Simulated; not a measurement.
# C2H3LiS: single-point calculation

- system: C2H3LiS
- method: RKS B3LYP-D4/def2-TZVPP

The geometry comes from this level: PBE0-D4/def2-TZVP.

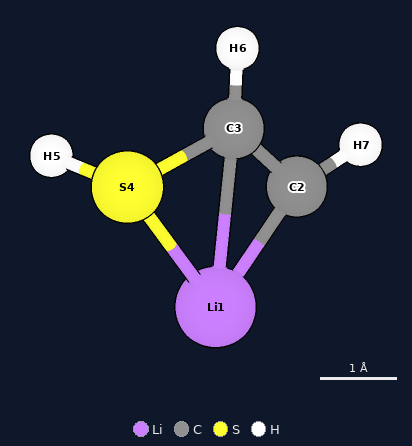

Figure 1. The structure (ball-and-stick view, seen at a tilt; atoms are numbered from 1 in the order of the input). Sticks mark near contacts. Bond lengths as drawn: C–C 1.33 Å, C–H 1.09 Å, C–Li 1.94 to 2.44 Å, C–S 1.83 Å, H–S 1.35 Å and Li–S 2.40 Å.

### Summary

```tsv
quantity	value
outcome	converged
total energy	−13164.0684 eV
mean-field energy	−13163.8507 eV
dispersion energy	−0.2177 eV
SCF solution under orbital rotations	stable
hardware	2 threads of Arm Neoverse V1, 23 GiB of memory available, shared host
wall time	2.7 s (CPU time 5.1 s)
peak memory	0.31 GiB
```

### The input
```yaml
crystal:
  periodic: [false, false, false]
  atoms:
    - {symbol: Li, position_ang: [-0.974256, -1.533314, -0.568896]}
    - {symbol: C, position_ang: [-0.370220, 0.243893, -1.073670]}
    - {symbol: C, position_ang: [0.345361, 0.426414, 0.034505]}
    - {symbol: S, position_ang: [0.558847, -0.976797, 1.186328]}
    - {symbol: H, position_ang: [-0.231654, -0.573815, 2.200732]}
    - {symbol: H, position_ang: [0.919837, 1.294605, 0.360274]}
    - {symbol: H, position_ang: [-0.369688, 1.121513, -1.725306]}
basis:
  gaussian: {orbitals: def2-TZVPP}
hamiltonian: {xc: {name: B3LYP}, dispersion: d4}
```

Launch command:
```bash
dft run in.yaml --threads 2 --pin off --events-out ev --progress --plain --max-ram 4352MiB
```

### Output
```
Functional definition: B3LYP
  name "B3LYP"
  cite "Stephens, Devlin, Chabalowski & Frisch, J. Phys. Chem. 98, 11623 (1994) doi:10.1021/j100096a001"
  cite "Becke, Phys. Rev. A 38, 3098 (1988) doi:10.1103/PhysRevA.38.3098"
  cite "Lee, Yang & Parr, Phys. Rev. B 37, 785 (1988) doi:10.1103/PhysRevB.37.785"
  cite "Vosko, Wilk & Nusair, Can. J. Phys. 58, 1200 (1980) doi:10.1139/p80-159"
  parameter a0 = 0.2
  parameter ax = 0.72
  parameter ac = 0.81
  exchange = (1 - a0 - ax)*slater_x + ax*b88_x + a0*exact_x
  correlation = (1 - ac)*vwn_rpa_c + ac*lyp_c
978 factors; their error is unknown
mean field evaluation 1: about -13153.2885 eV, gradient 6.4e1 eV
mean field evaluation 2: about -13097.2797 eV, gradient 1.2e2 eV
mean field evaluation 4: about -13163.5949 eV, gradient 1.0e1 eV
mean field evaluation 8: about -13163.8441 eV, gradient 2.3e-1 eV
mean field evaluation 16: about -13163.8504 eV, gradient 5.8e-4 eV
mean field -13163.85041659 eV, -483.7625800313 hartree, gradient 2.1e-5 eV, S^2 0.000000; 0 other end points of the search recorded, 0 dependent functions left out
reference -13163.85068372 eV, -483.7625898484 hartree; 17, 17 occupied and 148, 148 virtual orbitals, 978 factors
Total energy: -13164.06839299 eV, -483.7705905163 hartree
```
